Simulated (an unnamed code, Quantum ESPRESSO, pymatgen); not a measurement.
# SrTiO3: is the PBE cell converged?

The experiment: a structure determination of SrTiO3 (doi:10.1007/s002690000103, 2000; from the Crystallography Open Database) gives coordinates of symmetry Pm-3m and, in the standard setting, a = 3.9053 Å; the temperature isn't stated. Of 2 other database entries left by a screen for date, conditions and known doubts (one for each paper, copies merged, outliers from papers on other subjects dropped), 2 agree within 0.3 % on the edges; their volumes differ by -0.5 to 0.0 %. An edge of 3.905 Å at 300 K is reported in pmc:4588568. The database also has entries of this formula in I4/mcm, which weren't examined. The runs start from another database entry of the same phase, one of these (a = 3.8990 Å). The calculations give a static lattice, without the thermal and zero-point expansion that the measured cell holds, so a cell somewhat smaller than measured can be the better one. Before PBE is judged against this, how far do numerical settings and the program move its result?

Calculated with the unnamed code; plane-wave DFT, scalar-relativistic, without spin-orbit coupling; levels PBE, program as each step says.

## Step 1: The starting structure

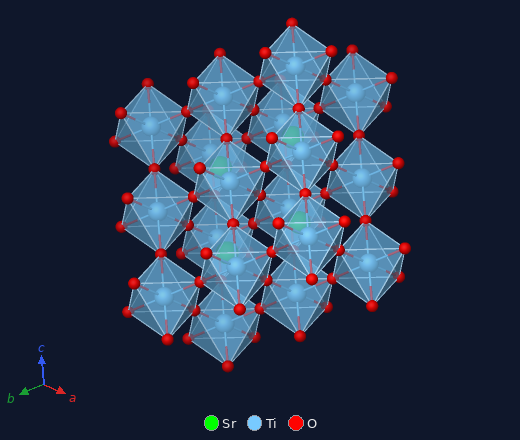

Start, viewed from a free direction; strontium green, titanium blue, oxygen red. 1×2×2 cells are drawn. Some periodic images of atoms are drawn too.

## Step 2: PBE, the base run

PBE is the base level; it sets the cell against which the other runs are read. The cutoff is 420 eV.

Input file input.yaml:

```yaml
crystal:
  lattice:
    - [3.899, 0.0, 0.0]
    - [0.0, 3.899, 0.0]
    - [0.0, 0.0, 3.899]
  atoms:
    - { symbol: Sr, position: [0.5, 0.5, 0.5] }
    - { symbol: Ti, position: [0.0, 0.0, 0.0] }
    - { symbol: O, position: [0.5, 0.0, 0.0] }
    - { symbol: O, position: [0.0, 0.5, 0.0] }
    - { symbol: O, position: [0.0, 0.0, 0.5] }
kpoints:
  mp_grid: { grid: [7, 7, 7] }
scf:
  occupations: { method: fermi_dirac, width: 0.05 }
hamiltonian:
  xc: pbe
  pseudopotentials: { kind: paw, paw: { folder: soft_1 } }
relax:
  f_tol: 0.01
  max_steps: 60
  cell: { stress_tol: 0.02 }
output:
  forces: true
  stress: true
  write_density: true
  write_potential: true
  elf: true
  volumetric_format: npy
```

On the command line:

```console
dft run input.yaml --threads 4 --pin off --max-ram 10240MiB --backend cpu --events-out ev --progress --plain --runs-dir out
```

Numbers of over 12 decimals in the logs are rounded to 6 here.

What it wrote:

```text
Engine: dft, aarch64-unknown-linux-gnu
Pseudopotentials: kind: paw
Pseudopotential: Sr, paw, valence charge 10, recommended cutoff 420 eV (normal), soft_1/Sr.paw
Pseudopotential: Ti, paw, valence charge 12, recommended cutoff 420 eV (normal), soft_1/Ti.paw
Pseudopotential: O, paw, valence charge 6, recommended cutoff 420 eV (normal), soft_1/O.paw
Functional definition: PBE
  parameter kappa = 0.804
  parameter beta = 0.066725
  exchange = pbe_x(kappa = kappa, mu = beta*pi^2/3)
  correlation = pbe_c(beta = beta)
Crystal: 5 atoms, lattice volume = 59.273 Å³
Basis set: ecut = 420 eV, 1189 PW (Γ), exchange–correlation on 54×54×54 points (8 copies of the dense FFT grid, shifted against one another)
Bands: 25, of which v1, the nominal top of the filled ones, is band 20 counted from 1 (19 counted from 0)
Symmetry: 48 space group operations
Space group: Pm-3m (ITA 221), of the structure as read, at distance tolerance 3.9e-5 Å
k-points: 20 of 343
Non-local potential: Sr, projectors of the file, l = 0: 3, l = 1: 2, l = 2: 2
Non-local potential: Ti, projectors of the file, l = 0: 3, l = 1: 2, l = 2: 3, l = 3: 1
Non-local potential: O, projectors of the file, l = 0: 2, l = 1: 2, l = 2: 1
PAW form: soft (Blöchl's): semilocal exchange-correlation on the pseudo side does not see the compensation charge
PAW one-centre angular grid: Sr, 110 points (default); XC on 64 Gauss nodes
PAW one-centre angular grid: Ti, 590 points (default); XC on 64 Gauss nodes
PAW one-centre angular grid: O, 110 points (default); XC on 64 Gauss nodes
Initial density: superposition of atomic densities (chi_scale 0.1, normalization cell, long waves kept (reshape's long-wave potential 0.00 eV rms))
Initial wavefunctions: pseudopotential atomic-orbital guess
Functional: x = pbe(κ = 0.804, μ = 0.219515), c = pbe(β = 0.066725)
SCF iter   1: F=—  HF=-7754.621318 eV  |F-HF|=—  |Δ(HF+E_count)|=         —  Δρ=4.96e-2  dr2=1.40e0  ethr=3.10e-3  ⟨swp⟩=7.5  Hψ=2560  notcnv=0
preconditioner: auto → Resta (q_TF=auto, 2.555 Å⁻¹)  ε∞=5.2  [insulator: Δε(μ)=2.297 eV  Ē_g=12.906 eV  σ=0.050 eV  W_gap=1.00  n_scr=18 (ndim 8)  ℏωp=26.4 eV  f_vac=0.000  D(μ)=0.00/eV (n_scr^D=0)  ε∞_Penn≈5.2]
SCF iter   2: F=—  HF=-7754.520293 eV  |F-HF|=—  |Δ(HF+E_count)|=   1.01e-1  Δρ=2.88e-2  dr2=5.35e-1  ethr=3.10e-3  ⟨swp⟩=2.1  Hψ=746  notcnv=0  defer=16
SCF iter   3: F=—  HF=-7754.482922 eV  |F-HF|=—  |Δ(HF+E_count)|=   3.74e-2  Δρ=6.10e-3  dr2=1.05e-2  ethr=1.34e-3  ⟨swp⟩=2.5  Hψ=1052  notcnv=0  defer=16
SCF iter   4: F=—  HF=-7754.488123 eV  |F-HF|=—  |Δ(HF+E_count)|=   5.20e-3  Δρ=2.38e-3  dr2=2.31e-3  ethr=2.63e-5  ⟨swp⟩=2.1  Hψ=863  notcnv=0  defer=16
SCF iter   5: F=—  HF=-7754.489173 eV  |F-HF|=—  |Δ(HF+E_count)|=   1.05e-3  Δρ=3.44e-4  dr2=6.23e-5  ethr=5.77e-6  ⟨swp⟩=2.3  Hψ=810  notcnv=0  defer=16
SCF iter   6: F=—  HF=-7754.489874 eV  |F-HF|=—  |Δ(HF+E_count)|=   7.00e-4  Δρ=1.06e-4  dr2=8.26e-6  ethr=1.56e-7  ⟨swp⟩=2.0  Hψ=880  notcnv=0  defer=16
SCF iter   7: F=—  HF=-7754.489878 eV  |F-HF|=—  |Δ(HF+E_count)|=   4.00e-6  Δρ=2.18e-5  dr2=3.16e-7  ethr=2.06e-8  ⟨swp⟩=2.4  Hψ=804  notcnv=0  defer=16
SCF iter   8: F=-7754.489878 eV  HF=-7754.489878 eV  |F-HF|=2.44e-9  |Δ(HF+E_count)|=   1.78e-7  Δρ=5.09e-6  dr2=1.31e-8  ethr=2.50e-10  ⟨swp⟩=10.0  Hψ=3593  notcnv=0
SCF 1 converged in 8 iterations: F = -7754.489878 eV  dr2 = 1.31e-8
  greatest PAW one-centre occupation: 0.999 electrons in one spin orbital (limit 2), on the Ti atom at site 1 (counted from 0), in its partial waves of l = 0
relax step   1: F+E_penalty+E_count = -7754.48987786 eV  Δ(F+E_penalty+E_count) = +0.000e0 eV  max|allowed force component| = 3.418e-29 eV/Å  Δτ_max = 0.0000 Å  P = +5.224 GPa  Ω = 59.273 Å³  (8 SCF iters, dr2 threshold 1.00e-7 eV, accepted)
[...]
relax step   2: F+E_penalty+E_count = -7754.51323331 eV  Δ(F+E_penalty+E_count) = -2.336e-2 eV  max|allowed force component| = 1.567e-29 eV/Å  Δτ_max = 0.0000 Å  P = +0.474 GPa  Ω = 60.795 Å³  energy of the carried Pulay correction = -3.223e-3 eV  (6 SCF iters, dr2 threshold 5.00e-7 eV, accepted)
[...]
relax step   3: F+E_penalty+E_count = -7754.51314724 eV  Δ(F+E_penalty+E_count) = +8.607e-5 eV  max|allowed force component| = 7.050e-30 eV/Å  Δτ_max = 0.0000 Å  P = +0.020 GPa  Ω = 60.951 Å³  energy of the carried Pulay correction = -3.549e-3 eV  (6 SCF iters, dr2 threshold 5.00e-7 eV, accepted)
[...]
relax step   4: F+E_penalty+E_count = -7754.51732643 eV  Δ(F+E_penalty+E_count) = -4.179e-3 eV  max|allowed force component| = 3.427e-30 eV/Å  Δτ_max = 0.0000 Å  P = +0.146 GPa  Ω = 60.951 Å³  stress off target by 1.46e-1 GPa  SCF on the basis re-selected at this cell (its energy is not comparable with the rows above)  (7 SCF iters)
[...]
relax step   5: F+E_penalty+E_count = -7754.51724423 eV  Δ(F+E_penalty+E_count) = +8.220e-5 eV  max|allowed force component| = 1.140e-29 eV/Å  Δτ_max = 0.0000 Å  P = +0.004 GPa  Ω = 61.001 Å³  energy of the carried Pulay correction = -1.056e-4 eV  (6 SCF iters, dr2 threshold 5.31e-8 eV, accepted)
[...]
relax step   6: F+E_penalty+E_count = -7754.51733899 eV  Δ(F+E_penalty+E_count) = -9.476e-5 eV  max|allowed force component| = 4.122e-30 eV/Å  Δτ_max = 0.0000 Å  P = +0.005 GPa  Ω = 61.001 Å³  stress off target by 4.63e-3 GPa  SCF on the basis re-selected at this cell (its energy is not comparable with the rows above)  (8 SCF iters)
basis re-selected at this cell: Δ(F+E_penalty+E_count) = -9.476e-5 eV, ΔP = +0.001 GPa vs the last step (what re-selecting the basis moved, of the pressure what is left beyond the Pulay correction that the steps carried, after the strain that the cell walked since its last selection, with what the two solves' SCF thresholds leave and, on support functions, any second-order correction that the steps lacked; it is no m [...]
SCF converged after 8 iterations
Free energy (F): -7754.517339 eV
Harris-Foulkes:  -7754.517339 eV  (|F-HF|=4.55e-12)
Internal energy: -7754.517339 eV  (E = F + TS)
E sigma→0 (E₀):  -7754.517339 eV
Fermi energy:    10.551410 eV
--- Per-component energies (eV) ---
  E_band       = -219.382714
  E_kinetic    = 1019.538130
  E_local      = -2486.159640  (includes V_loc(G=0)·N_el)
  E_nonlocal   = 446.597601
  E_hartree    = 860.954388
  E_xc         = -509.806980
  E_vxc        = -579.875457  (∫ρ·V_xc dr)
  E_paw        = -4217.495362  (= ΣΔE_a)
  E_vpaw       = -341.394354  (= ΣTr[D̂ρ^β])
  E_aug_tail   = 0.002211  (compensation charges beyond the density's cutoff)
  E_ewald      = -2868.147687
  E_smearing   = -0.000000  (= −TS)
  E_closure    = -0.000000  (closes the sum)
  Σ components = -7754.517339   (vs F -7754.517339, Δ=0.00e0)
--- Forces (eV/Å), atoms counted from 1 ---
  atom   1  Sr    -0.00000000     0.00000000    -0.00000000
  atom   2  Ti     0.00000000    -0.00000000    -0.00000000
  atom   3  O     -0.00000000     0.00000000     0.00000000
  atom   4  O      0.00000000    -0.00000000    -0.00000000
  atom   5  O      0.00000000    -0.00000000     0.00000000
  max |Σ_I F_I| component: 1.09e-29 eV/Å
--- Stress (GPa, compression-positive) ---
        0.004632      -0.000000       0.000000
       -0.000000       0.004632       0.000000
        0.000000       0.000000       0.004632
  P = ⅓ Tr σ = 0.0046 GPa (0.046 kbar)
--- Band table (eV; the first three rows and the last of 20) ---
  k-point 0: bands = [... 16 lower, 8.5016, 9.2767, 9.2767, 9.2767, 11.4747, 11.4747, 11.4747, 13.8091, ... 1 higher]
  k-point 1: bands = [... 16 lower, 8.3362, 8.7004, 9.1604, 9.1604, 11.5027, 11.8980, 11.8980, 13.8118, ... 1 higher]
  k-point 2: bands = [... 16 lower, 7.7916, 8.0034, 9.0094, 9.0094, 11.5675, 12.6805, 12.6805, 13.8162, ... 1 higher]
  k-point 19: bands = [... 16 lower, 6.0284, 9.4835, 9.4835, 9.5673, 13.8551, 13.8701, 13.8701, 16.7205, ... 1 higher]
--- Relaxed structure (4 steps of the walk, 4 accepted, 2 SCFs on fresh bases) ---
  F+E_penalty+E_count = -7754.51733899 eV   max|allowed force component| = 4.122e-30 eV/Å   (the final SCF, on the basis selected at the relaxed cell)
  cell:  # Å, volume = 61.0013 Å³
    - [3.936525, 0, 0]
    - [0, 3.936525, 0]
    - [0, 0, 3.936525]
  atoms:
    - { symbol: Sr, position: [0.5, 0.5, 0.5] }
    - { symbol: Ti, position: [0, 0, 0] }
    - { symbol: O, position: [0.5, 0, 0] }
    - { symbol: O, position: [0, 0.5, 0] }
    - { symbol: O, position: [0, 0, 0.5] }
```

It took 4 s on 4 threads of Arm Neoverse V1, shared host; peak memory 0.37 GiB; 14 s of CPU time.

The steps of the relaxation:

```tsv
step	energy less that of the first step (eV)	largest force component (eV/Å)	pressure (GPa)	volume (Å³)
1	0.0000	0.0000	5.22	59.27
2	-0.0234	0.0000	0.47	60.80
3	-0.0233	0.0000	0.02	60.95
4*	-0.0274	0.0000	0.15	60.95
5	-0.0274	0.0000	0.00	61.00
6*	-0.0275	0.0000	0.00	61.00
```

Relaxation steps marked * repeat the geometry before them on a plane-wave basis chosen anew for their cell, so energy and pressure can jump there.

Forces are held to the 48 operations that the run works with; a distortion that breaks them can't arise in this run.

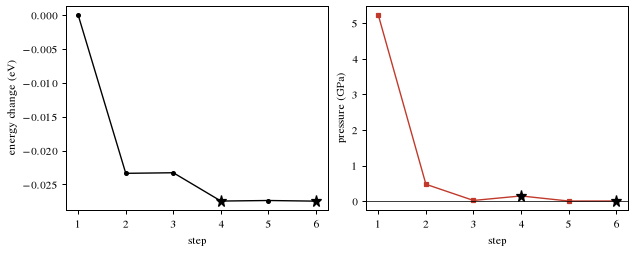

Energy and pressure along the relaxation. Stars mark steps on a basis chosen anew.

```tsv
conventional cell, symmetrised	before	after	change
a (Å)	3.899	3.937	+1.0 %
b (Å)	3.899	3.937	+1.0 %
c (Å)	3.899	3.937	+1.0 %
volume (Å³/atom)	11.85	12.20	+2.9 %
```

Final coordinates:

```
Sr Ti O
1.0
     3.93653    0.00000    0.00000
     0.00000    3.93653    0.00000
     0.00000    0.00000    3.93653
Sr Ti O
1 1 3
Direct
  0.50000 0.50000 0.50000
  0.00000 0.00000 0.00000
  0.50000 0.00000 0.00000
  0.00000 0.50000 0.00000
  0.00000 0.00000 0.50000
```

Conventional cell: a = 3.9365 Å (+0.80 %); volume 12.200 Å³ an atom.

PBE: volume error +2.4 %.

## Step 3: PBE, cutoff 300 eV

This run takes the base input with another plane-wave cutoff. Stress converges more slowly with the basis than energy does, so cells feel a low cutoff first.

input.yaml, as its differences from that of step 2:

```diff
@@ -25,5 +25,3 @@
   stress: true
-  write_density: true
-  write_potential: true
-  elf: true
-  volumetric_format: npy
+basis:
+  ecutwfc: 300
```

What it wrote:

```text
Warning: basis.ecutwfc = 300 eV is below the records' recommended 420 eV, and the density's cutoff is lower with it unless basis.ecutrho_ratio is high enough to keep the records' density cutoff: compare with a run at a higher cutoff
[...]
Crystal: 5 atoms, lattice volume = 59.273 Å³
[...]
P = ⅓ Tr σ = 0.0055 GPa (0.055 kbar)
--- Relaxed structure (8 steps of the walk, 8 accepted, 5 SCFs on fresh bases) ---
[...]
cell:  # Å, volume = 60.6619 Å³
    - [3.929212, 0, 0]
    - [0, 3.929212, 0]
    - [0, 0, 3.929212]
  atoms:
    - { symbol: Sr, position: [0.5, 0.5, 0.5] }
    - { symbol: Ti, position: [0, 0, 0] }
    - { symbol: O, position: [0.5, 0, 0] }
    - { symbol: O, position: [0, 0.5, 0] }
    - { symbol: O, position: [0, 0, 0.5] }
[key lines of the parts left out:]
SCF converged after 10 iterations
Free energy (F): -7753.440272 eV
Fermi energy:    10.634634 eV
```

Run time: 5.5 s. Hardware: 4 threads; peak memory 0.33 GiB.

Conventional cell: a = 3.9292 Å (+0.61 %); volume 12.132 Å³ an atom.

PBE, cutoff 300 eV: volume error +1.8 %, against +2.4 % for PBE; the edges move by 0.19 % at most.

## Step 4: PBE, cutoff 600 eV

This run takes the base input with another plane-wave cutoff. Stress converges more slowly with the basis than energy does, so cells feel a low cutoff first.

input.yaml, as its differences from that of step 3:

```diff
@@ -26,2 +26,2 @@
 basis:
-  ecutwfc: 300
+  ecutwfc: 600
```

What it wrote:

```text
[...]
Crystal: 5 atoms, lattice volume = 59.273 Å³
Basis set: ecut = 600 eV, 1935 PW (Γ), exchange–correlation on 64×64×64 points (8 copies of the dense FFT grid, shifted against one another)
Bands: 25, of which v1, the nominal top of the filled ones, is band 20 counted from 1 (19 counted from 0)
Symmetry: 48 space group operations
[...]
k-points: 20 of 343
[...]
P = ⅓ Tr σ = 0.0019 GPa (0.019 kbar)
--- Relaxed structure (4 steps of the walk, 4 accepted, 1 SCFs on fresh bases) ---
[...]
cell:  # Å, volume = 60.9991 Å³
    - [3.936478, 0, 0]
    - [0, 3.936478, 0.0]
    - [0, 0.0, 3.936478]
  atoms:
    - { symbol: Sr, position: [0.5, 0.5, 0.5] }
    - { symbol: Ti, position: [0, 0, 0] }
    - { symbol: O, position: [0.5, 0, 0] }
    - { symbol: O, position: [0, 0.5, 0] }
    - { symbol: O, position: [0, 0, 0.5] }
[key lines of the parts left out:]
SCF converged after 9 iterations
Free energy (F): -7754.529887 eV
Fermi energy:    10.551586 eV
```

The job ended after 4.1 s (4 threads; peak memory 0.42 GiB).

Conventional cell: a = 3.9365 Å (+0.80 %); volume 12.200 Å³ an atom.

PBE, cutoff 600 eV: volume error +2.4 %, against +2.4 % for PBE; the edges move by 0.00 % at most.

## Step 5: PBE, k-mesh 9×9×9

This run takes the base input with another k-mesh, to see whether the cell has converged in Brillouin-zone sampling.

input.yaml, as its differences from that of step 4:

```diff
@@ -12,3 +12,3 @@
 kpoints:
-  mp_grid: { grid: [7, 7, 7] }
+  mp_grid: { grid: [9, 9, 9] }
 scf:
@@ -25,3 +25 @@
   stress: true
-basis:
-  ecutwfc: 600
```

What it wrote:

```text
[...]
Crystal: 5 atoms, lattice volume = 59.273 Å³
Basis set: ecut = 420 eV, 1189 PW (Γ), exchange–correlation on 54×54×54 points (8 copies of the dense FFT grid, shifted against one another)
Bands: 25, of which v1, the nominal top of the filled ones, is band 20 counted from 1 (19 counted from 0)
Symmetry: 48 space group operations
[...]
k-points: 35 of 729
[...]
P = ⅓ Tr σ = 0.0046 GPa (0.046 kbar)
--- Relaxed structure (4 steps of the walk, 4 accepted, 2 SCFs on fresh bases) ---
[...]
cell:  # Å, volume = 61.0009 Å³
    - [3.936517, 0, 0]
    - [0, 3.936517, 0.0]
    - [0, 0.0, 3.936517]
  atoms:
    - { symbol: Sr, position: [0.5, 0.5, 0.5] }
    - { symbol: Ti, position: [0, 0, 0] }
    - { symbol: O, position: [0.5, 0, 0] }
    - { symbol: O, position: [0, 0.5, 0] }
    - { symbol: O, position: [0, 0, 0.5] }
[key lines of the parts left out:]
SCF converged after 9 iterations
Free energy (F): -7754.517484 eV
Fermi energy:    10.568344 eV
```

The job ended after 5.4 s (4 threads; peak memory 0.4 GiB).

Conventional cell: a = 3.9365 Å (+0.80 %); volume 12.200 Å³ an atom.

PBE, k-mesh 9×9×9: volume error +2.4 %, against +2.4 % for PBE; the edges move by 0.00 % at most.

(Part 1 of 2 ends here.)

[Logs are printed without paths, hosts, clocks, repeated set-up lines and the standing remarks that a program may print on its own settings, such as how far it seeks lower states.]

[Hosts, paths, dates, database ids (printed as entryN), source tags and the programs' standing remarks are cut or masked in the printed files.]

[Quantum ESPRESSO's closing line is left out.]

[This study's Quantum ESPRESSO runs used version 7.5.]
